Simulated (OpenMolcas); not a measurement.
# Run report: Cu³⁺, multiconfigurational calculation

Cu³⁺, among 6 point charges of −2 e at 1.81 Å, trigonal antiprism (D3d), axial distortion 0.95, whose field is part of the energies. Computed at this level: state-averaged SS-CASPT2, IPEA shift 0.25, imaginary shift 0.1 hartree, closed shells 3s 3p correlated, active space 8 electrons in the shell 3d, basis ANO-RCC-VDZP, DKH2 scalar Hamiltonian, spin-orbit coupling by RASSI with atomic mean-field integrals (OpenMolcas).

Input:
```
&GATEWAY
Coord
1

Cu 0.0 0.0 0.0
Basis=ANO-RCC-VDZP
Group=XYZ
NoMove
AngMom=0.0 0.0 0.0
AMFI
XField
3 Angstrom 0
0.000000 1.426277 1.114376 -2.000000
1.235192 -0.713138 1.114376 -2.000000
1.235192 0.713138 -1.114376 -2.000000
&SEWARD
&RASSCF
FileOrb=start.orb
Symmetry=1
Spin=3
nActEl=8 0 0
Inactive=3 6
Ras2=5 0
CIRoot=10 10 1
SDav=10
CIMx=300
Iter=120 100
PrWF=0.3
OrbListing=Nothing
MaxOrb=0
>>> COPY $Project.JobIph JOB001
&RASSCF
FileOrb=start.orb
Symmetry=1
Spin=1
nActEl=8 0 0
Inactive=3 6
Ras2=5 0
CIRoot=15 15 1
SDav=15
CIMx=300
Iter=120 100
PrWF=0.3
OrbListing=Nothing
MaxOrb=0
>>> COPY $Project.JobIph JOB002
&RASSI
NrOfJobIphs=2 10 15
1 2 3 4 5 6 7 8 9 10
1 2 3 4 5 6 7 8 9 10 11 12 13 14 15
IphNames
JOB001
JOB002
EJob
SpinOrbit
DIPRint=1.0
SOCoupling=1000.0
Subsets=2
Property=9
'ANGMOM' 1 'ANGMOM' 2 'ANGMOM' 3 'MLTPL  1' 1 'MLTPL  1' 2 'MLTPL  1' 3
'AMFI' 1 'AMFI' 2 'AMFI' 3
SOProperty=3
'ANGMOM' 1 'ANGMOM' 2 'ANGMOM' 3
>>> COPY JOB001 $Project.JobIph
&CASPT2
Multistate=10 1 2 3 4 5 6 7 8 9 10
NoMult
Frozen=2 3
IPEA=0.25
Imaginary=0.1
MaxIter=60
WThr=0.0 0.3 0.05
PrWF=0.5
NoMix
>>> COPY JOB002 $Project.JobIph
&CASPT2
Multistate=15 1 2 3 4 5 6 7 8 9 10 11 12 13 14 15
NoMult
Frozen=2 3
IPEA=0.25
Imaginary=0.1
MaxIter=60
WThr=0.0 0.3 0.05
PrWF=0.5
NoMix
```

The file start.orb holds starting orbitals from an earlier step. A driver script formed the levels outside the program, from RASSI's spin-orbit matrix and the CASPT2 energies (for multi-state variants, the effective Hamiltonian), averaged over the components of each term or state. The log and the time are those of the CASPT2 step.

Log (extracts):
```
--- CASPT2 ---
Orbital specifications:
      -----------------------

      Symmetry species                           1   2
                                                ag  au
      Frozen orbitals                            2   3
      Inactive orbitals                          1   3
      Active orbitals                            5   0
      Secondary orbitals                         7  13
      Deleted orbitals                           0   0
      Number of basis functions                 15  19
Type of calculation                        SS-CASPT2
      Fock operator                              state-specific
      IPEA shift                                 0.25
      Real shift                                 0.00
      Imaginary shift                            0.10
      The input orbitals will be transformed to quasi-canonical
Reference energy:       -1661.4697884653
      E2 (Non-variational):      -0.4206547312
      Shift correction:          -0.0000806333
      E2 (Variational):          -0.4207353645
      Total energy:           -1661.8905238298
      Residual norm:              0.0000009061
      Reference weight:           0.94928
      Contributions to the CASPT2 correlation energy
      Active & Virtual Only:         -0.2048382982
      One Inactive Excited:          -0.1665113424
      Two Inactive Excited:          -0.0493050906
Reference energy:       -1661.4511921781
      E2 (Non-variational):      -0.4210782787
      Shift correction:          -0.0000823160
      E2 (Variational):          -0.4211605947
      Total energy:           -1661.8723527728
      Residual norm:              0.0000001117
      Reference weight:           0.94888
      Contributions to the CASPT2 correlation energy
      Active & Virtual Only:         -0.2048075965
      One Inactive Excited:          -0.1668534464
      Two Inactive Excited:          -0.0494172358
::    CASPT2 Root  1     Total energy:  -1661.89052383
::    CASPT2 Root  2     Total energy:  -1661.87235277
::    CASPT2 Root  3     Total energy:  -1661.87227916
::    CASPT2 Root  4     Total energy:  -1661.86857347
::    CASPT2 Root  5     Total energy:  -1661.85161707
::    CASPT2 Root  6     Total energy:  -1661.84943756
::    CASPT2 Root  7     Total energy:  -1661.84942079
::    CASPT2 Root  8     Total energy:  -1661.78092710
::    CASPT2 Root  9     Total energy:  -1661.78093409
::    CASPT2 Root 10     Total energy:  -1661.76384282
--- CASPT2 ---
Orbital specifications:
      -----------------------

      Symmetry species                           1   2
                                                ag  au
      Frozen orbitals                            2   3
      Inactive orbitals                          1   3
      Active orbitals                            5   0
      Secondary orbitals                         7  13
      Deleted orbitals                           0   0
      Number of basis functions                 15  19
Type of calculation                        SS-CASPT2
      Fock operator                              state-specific
      IPEA shift                                 0.25
      Real shift                                 0.00
      Imaginary shift                            0.10
      The input orbitals will be transformed to quasi-canonical
Reference energy:       -1661.3752094775
      E2 (Non-variational):      -0.4346552398
      Shift correction:          -0.0000808745
      E2 (Variational):          -0.4347361143
      Total energy:           -1661.8099455918
      Residual norm:              0.0000005726
      Reference weight:           0.94687
      Contributions to the CASPT2 correlation energy
      Active & Virtual Only:         -0.2098292724
      One Inactive Excited:          -0.1683086275
      Two Inactive Excited:          -0.0565173399
Reference energy:       -1661.3752094737
      E2 (Non-variational):      -0.4347394708
      Shift correction:          -0.0000837985
      E2 (Variational):          -0.4348232693
      Total energy:           -1661.8100327430
      Residual norm:              0.0000000557
      Reference weight:           0.94687
      Contributions to the CASPT2 correlation energy
      Active & Virtual Only:         -0.2098708775
      One Inactive Excited:          -0.1683433786
      Two Inactive Excited:          -0.0565252147
::    CASPT2 Root  1     Total energy:  -1661.80994559
::    CASPT2 Root  2     Total energy:  -1661.81003274
::    CASPT2 Root  3     Total energy:  -1661.79652216
::    CASPT2 Root  4     Total energy:  -1661.79661584
::    CASPT2 Root  5     Total energy:  -1661.79105025
::    CASPT2 Root  6     Total energy:  -1661.75698457
::    CASPT2 Root  7     Total energy:  -1661.75196400
::    CASPT2 Root  8     Total energy:  -1661.75197026
::    CASPT2 Root  9     Total energy:  -1661.74709523
::    CASPT2 Root 10     Total energy:  -1661.74134133
::    CASPT2 Root 11     Total energy:  -1661.74130745
::    CASPT2 Root 12     Total energy:  -1661.74182746
::    CASPT2 Root 13     Total energy:  -1661.72271834
::    CASPT2 Root 14     Total energy:  -1661.72267601
::    CASPT2 Root 15     Total energy:  -1661.58702164
```

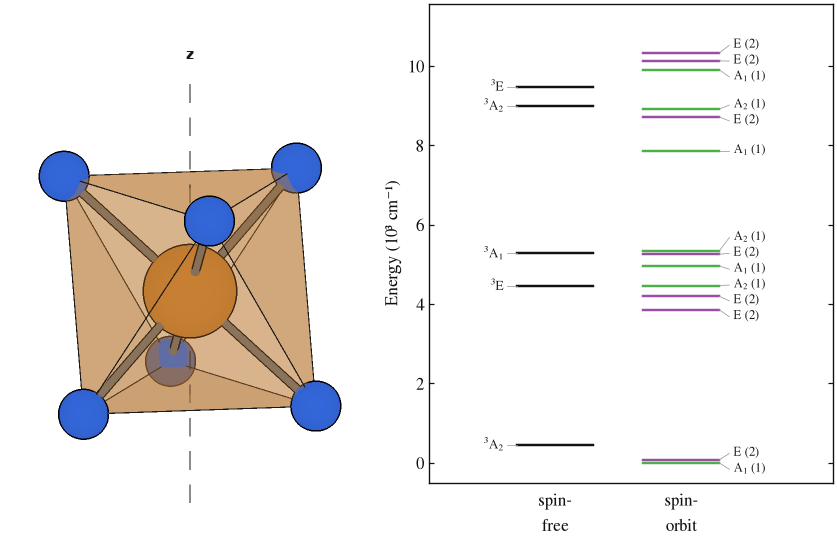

Cu³⁺ (3d⁸) among 6 point charges of −2 e at 1.81 Å, arranged as: trigonal antiprism (D3d), axial distortion 0.95, with its levels. Labels give the representation in O, Td, D4 or D3 as the site allows (double group for half-integer spin) where it could be assigned and, in brackets, the degeneracy; spin-free states, where drawn, share the zero of the spin-orbit levels. The ground level is A₁, non-degenerate, 100 % from states of spin multiplicity 3. The next level lies at 73 cm⁻¹ (E). The lowest spin-free state is ³A₂, from the free-ion F term; of the same spin there follow at 4,000 cm⁻¹ (³E), 4,820 cm⁻¹ (³A₁) and 8,540 cm⁻¹ (³A₂) above it.

Key numbers:

| quantity | value |
| --- | --- |
| outcome | converged |
| energy of the lowest spin-free term | −1661.89052 hartree |
| energy of the lowest spin-orbit level | −1661.89262 hartree |
| CASPT2 correlation energy | −0.4207 hartree |
| largest spread among components of a term | 20.6 cm⁻¹ |
| lowest reference weight | 0.942 |
| hardware | 1 CPU thread, shared host |
| wall time | 1.7 s |

Notes:

Limits: point charges lack covalency, field too small at true ligand charges.
